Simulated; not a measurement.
# Band structure of AgBr

Bromargyrite (AgBr) in the cubic space group Fm3̄m, a = 5.774 Å. These bands were taken from a PBE calculation by the program (a plane-wave cutoff of 420 eV and 8 × 8 × 8 k-points). Dots are the computed points. Zero is the top of the valence band.

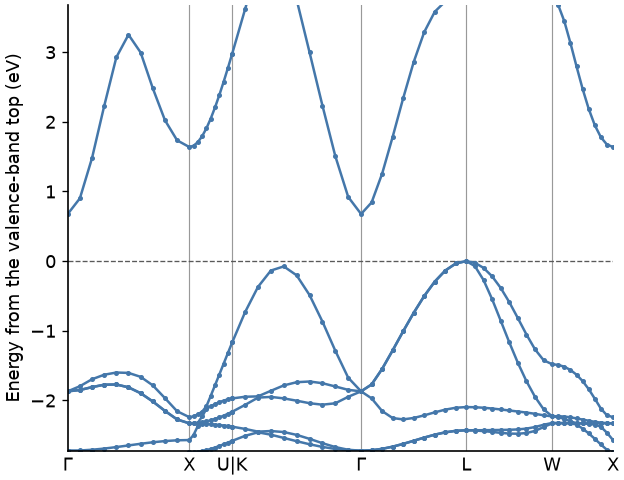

## Exercises

1. Where on the path does the valence band peak?
2. Where does the lowest empty state lie?
3. Is the gap on this path direct, and how large is it?

## Answers

1. At L.
2. At Γ.
3. Indirect, 0.68 eV; the smallest vertical gap is 2.55 eV.

Gaps from PBE tend to fall short of measured ones, often by a third or more. Spin–orbit coupling isn't included.

Run time: 4.2 s on 1 × NVIDIA H100 80GB HBM3 (shared by up to 6 runs) with 3 threads of AMD EPYC 7R13 (Zen 3), shared host (SCF and bands, PBE, AgBr, 2 atoms, k-mesh 8×8×8, cutoff 420 eV).
